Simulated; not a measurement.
# How the atoms sit in AgI

AgI (space group Fm3̄m, No. 225), with a = 5.900 Å. The picture shows the structure after relaxing cell and atoms with LDA.

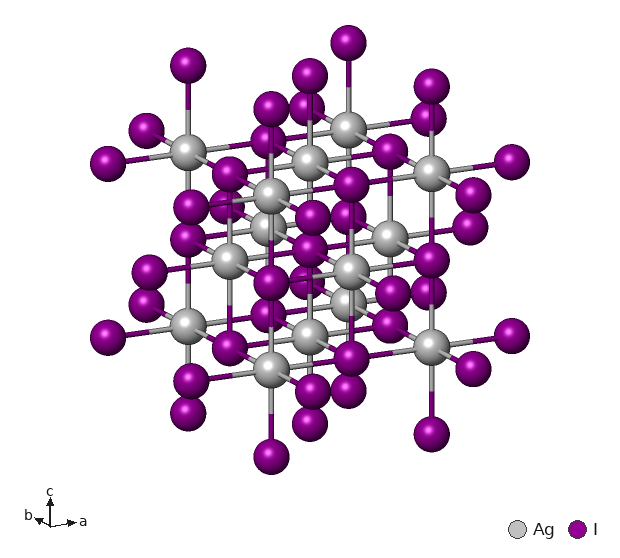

Atoms beyond the cell are drawn where they complete the neighbours of those inside.

**How many I atoms surround each Ag, and how are they arranged?** Six I, at the corners of a regular octahedron, 2.95 Å away.

**And seen from I: to which atoms is it bound?** To six Ag.

**Which formula do these two numbers give?** Each Ag has 6 bonds to I and each I has 6 to Ag, so there is 6/6 = 1 I for each Ag: AgI.

The structure is taken as given: this run doesn't tell whether it is the form that the compound takes at room conditions.

Measured cost: 3.1 s on 2 threads of Intel Xeon Platinum 8259CL at 2.50GHz (Skylake/Cascade Lake), shared host (cell relaxation, LDA, AgI, 2 atoms, k-mesh 10×10×10, cutoff 420 eV).
